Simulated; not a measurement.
# MoS$_{2}$: 5 runs along one coordinate

System: MoS$_{2}$ (6 atoms in the cell).
Method: DFT PBEsol, scalar-relativistic, plane waves, PAW, no spin polarisation.

The 5 runs differ only in the geometry, by a strain of the cell at fixed fractional positions. Against run 3, the strain is εxx = 0.51 η, εyy = 0.51 η and εzz = η. The structure derives from an entry of the Crystallography Open Database.

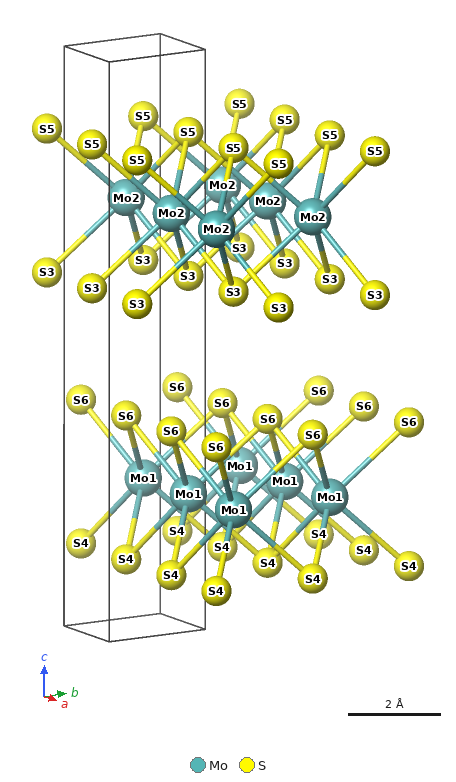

Figure 1. The structure of run 3 (ball-and-stick view of the cell of the calculation, repeated 3 × 2 × 1, seen slightly off an axis; bonded neighbours outside the cell are drawn too; atoms are numbered from 1 in the order of the input).

**Input of run 3**
```yaml
crystal:
  lattice:
    - [3.141645361, 0.0, 0.0]
    - [-1.5708226805, 2.7207446923, 0.0]
    - [0.0, 0.0, 12.696]
  atoms:
    - { symbol: Mo, position: [0.3333333333, 0.6666666667, 0.25] }
    - { symbol: Mo, position: [0.6666666667, 0.3333333333, 0.75] }
    - { symbol: S, position: [0.3333333333, 0.6666666667, 0.6259932117] }
    - { symbol: S, position: [0.6666666667, 0.3333333333, 0.1259932117] }
    - { symbol: S, position: [0.3333333333, 0.6666666667, 0.8740067883] }
    - { symbol: S, position: [0.6666666667, 0.3333333333, 0.3740067883] }
basis:
  ecutwfc: 420
kpoints:
  mp_grid: { grid: [12, 12, 2] }
hamiltonian:
  xc: pbesol
scf:
  occupations: { method: cold, width: 0.2 }
output:
  forces: true
  stress: true
  eigenvalues: true
```

Command:
```bash
dft run input.yaml --threads 2 --pin off --max-ram 4096MiB --backend cpu --events-out ev --progress --plain --runs-dir out
```

Run 4 differs from it as follows:
```diff
-    - [3.141645361, 0.0, 0.0]
-    - [-1.5708226805, 2.7207446923, 0.0]
-    - [0.0, 0.0, 12.696]
+    - [3.1731, 0.0, 0.0]
+    - [-1.58655, 2.7479852087, 0.0]
+    - [0.0, 0.0, 12.9474]
```

**Results, with one run withheld**

```tsv
run	strain parameter η (%)	free energy per atom, from the lowest run given (meV)	pressure (GPa)	gap on the mesh (eV)
1	−5.9398	122.45	22.27	0.78
2	−3.9602	45.72	12.84	0.88
3	0.0000	0.00	−1.58	1.02
4	1.9808	?	?	?
5	3.9604	68.80	−11.38	1.10
```

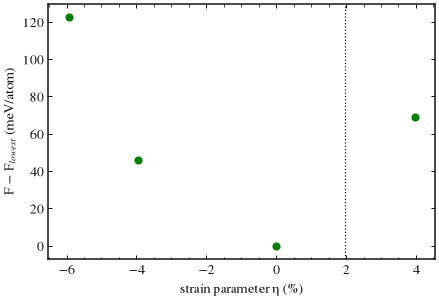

Figure 2. Free energy per atom of the runs given; the dotted line marks run 4.

Fit the runs given and predict run 4.

A quadratic polynomial in the coordinate, fitted to the 4 runs given, misses them by at most 3.30 meV per atom. With x = η + 1.4849, it reads F = 2.6066 − 9.0544 x + 3.9174 x² (meV per atom). At run 4 it gives 18.28 meV per atom, and the run itself gives 22.05. The fit has its minimum at η = −0.3292 %. So low a polynomial doesn't follow these energies more closely. The gap on the mesh goes, without turning, from 0.78 eV in run 1 to 1.10 eV in run 5; run 4 has 1.07 eV. These are gaps of this functional on this mesh, which can miss the band edges; they aren't the measured gap.

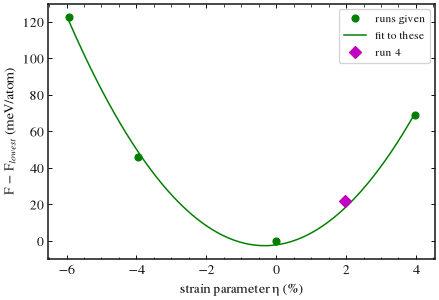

Figure 3. The fit and the withheld run.

**Output, shortened to warnings, some set-up lines, iterations and results (run 4)**
```
Basis set: ecut = 420 eV, 2215 PW (Γ), exchange–correlation on 48×48×180 points (8 copies of the dense FFT grid, shifted against one another)
Symmetry: 24 space group operations
k-points: 38 of 288
Initial density: superposition of atomic densities (neutral atoms: chi_scale 0, normalization atom), corrected by the library's trained network
[...]
SCF iter   1: F=—  HF=-13340.196428 eV  |F-HF|=—  |Δ(HF+E_count)|=         —  Δρ=6.55e-3  dr2=4.31e-2  ethr=1.77e-3  ⟨swp⟩=6.0  Hψ=5215  notcnv=0
SCF iter   2: F=—  HF=-13340.197356 eV  |F-HF|=—  |Δ(HF+E_count)|=   9.27e-4  S|Δr|=   2.86e-6  Δρ=3.54e-3  dr2=7.34e-3  ethr=8.28e-5  ⟨swp⟩=1.8  Hψ=1903  notcnv=0
SCF iter   3: F=—  HF=-13340.198639 eV  |F-HF|=—  |Δ(HF+E_count)|=   1.28e-3  S|Δr|=   1.04e-5  Δρ=1.74e-3  dr2=2.16e-3  ethr=1.41e-5  ⟨swp⟩=2.4  Hψ=1765  notcnv=0
SCF iter   4: F=—  HF=-13340.199138 eV  |F-HF|=—  |Δ(HF+E_count)|=   4.98e-4  S|Δr|=   3.00e-6  Δρ=2.03e-4  dr2=7.27e-5  ethr=4.15e-6  ⟨swp⟩=2.0  Hψ=1683  notcnv=0
SCF iter   5: F=—  HF=-13340.199099 eV  |F-HF|=—  |Δ(HF+E_count)|=   3.85e-5  S|Δr|=   5.15e-7  Δρ=4.20e-5  dr2=2.62e-6  ethr=1.40e-7  ⟨swp⟩=2.0  Hψ=1719  notcnv=0
SCF iter   6: F=—  HF=-13340.199102 eV  |F-HF|=—  |Δ(HF+E_count)|=   2.52e-6  S|Δr|=   1.83e-7  Δρ=1.03e-5  dr2=3.92e-7  ethr=5.04e-9  ⟨swp⟩=2.0  Hψ=1732  notcnv=0
SCF iter   7: F=-13340.199102 eV  HF=-13340.199102 eV  |F-HF|=1.03e-8  |Δ(HF+E_count)|=   2.78e-7  S|Δr|=   7.91e-8  Δρ=3.67e-6  dr2=3.35e-8  ethr=1.92e-10  ⟨swp⟩=8.2  …
SCF iter   8: F=—  HF=-13340.199209 eV  |F-HF|=—  |Δ(HF+E_count)|=         —  Δρ=7.81e-7  dr2=6.38e-10  ethr=6.43e-11  ⟨swp⟩=2.0  Hψ=1761  notcnv=0
SCF iter   9: F=-13340.199209 eV  HF=-13340.199209 eV  |F-HF|=8.73e-11  |Δ(HF+E_count)|=  4.95e-10  S|Δr|=  3.63e-11  Δρ=2.50e-7  dr2=1.37e-10  ethr=1.23e-12  ⟨swp⟩=2.2  …
SCF 1 converged in 9 iterations: F = -13340.199209 eV  dr2 = 1.37e-10
SCF converged after 9 iterations
Stability not checked: this state was not tested for a lower state beside it, because cold or Methfessel-Paxton smearing, or corrected tetrahedra, fill the levels in a way that the test cannot read (fill_not_monotonic; see scf.lower_state_search)
Free energy (F): -13340.199209 eV
F+E_penalty+E_count: -13340.199210 eV  (lagrangian_ev)
Harris-Foulkes:  -13340.199209 eV  (|F-HF|=8.73e-11)
Internal energy: -13340.199209 eV  (E = F + TS)
E sigma→0 (E₀):  -13340.199209 eV
Entropy (-TS):   0.000000 eV (0.000 meV/atom)
Fermi energy:    10.331812 eV
Smearing:        width narrowed from 0.2000 eV (input) to 0.1560 eV after iteration 7, whose occupations did not sum to the number of electrons (Fermi level in a gap)
Step filling:    the computed levels leave a gap of 1.0687 eV = 6.9 smearing widths at the electron count; against every level under it full and every level over it empty, smearing changes F+E_penalty+E_count by +2.49e-7 meV and its σ→0 estimate by -3.79e-6 meV
--- Per-component energies (eV) ---
  E_band       = -354.852767
  E_kinetic    = 1304.530841
  E_local      = -4239.029081  (includes V_loc(G=0)·N_el)
  E_nonlocal   = 402.259531
  E_hartree    = 1645.670471
  E_xc         = -748.365459
  E_vxc        = -805.214956  (∫ρ·V_xc dr)
  E_paw        = -8623.218816  (= ΣΔE_a)
  E_vpaw       = -308.740672  (= ΣTr[D̂ρ^β])
  E_aug_tail   = 0.000091  (compensation charges beyond the density's cutoff)
  E_ewald      = -3082.713182
  E_core_change = 0.666396  (= ΣΔE_core)
  E_smearing   = 0.000000  (= −TS)
  E_closure    = 0.000000  (closes the sum)
  E_count      = -0.000001  (occupations off the electron count; not in F)
  Σ components = -13340.199209   (vs F -13340.199209, Δ=0.00e0)
--- Forces (eV/Å), atoms counted from 1 ---
  atom   1  Mo     0.00000000     0.00000000     0.00000000
  atom   2  Mo    -0.00000000    -0.00000000     0.00000000
  atom   3  S      0.00000000    -0.00000000     1.00921262
  atom   4  S     -0.00000000     0.00000000     1.00921262
  atom   5  S     -0.00000000    -0.00000000    -1.00921262
  atom   6  S      0.00000000     0.00000000    -1.00921262
  max |Σ_I F_I| component: 2.31e-18 eV/Å
--- Stress (GPa, compression-positive) ---
       -5.678642       0.000000       0.000000
       -0.000000      -5.678642       0.000000
        0.000000       0.000000      -9.558495
  P = ⅓ Tr σ = -6.9719 GPa (-69.719 kbar)
```

Timing: 5 timed runs behind this (PBEsol single point; inputs of 6 atoms) took 2.8 to 3.1 s of wall time each (median 3 s), on 2 threads of AMD EPYC 7R43 (Zen 3). The hosts were shared with other jobs. The program was a development build.
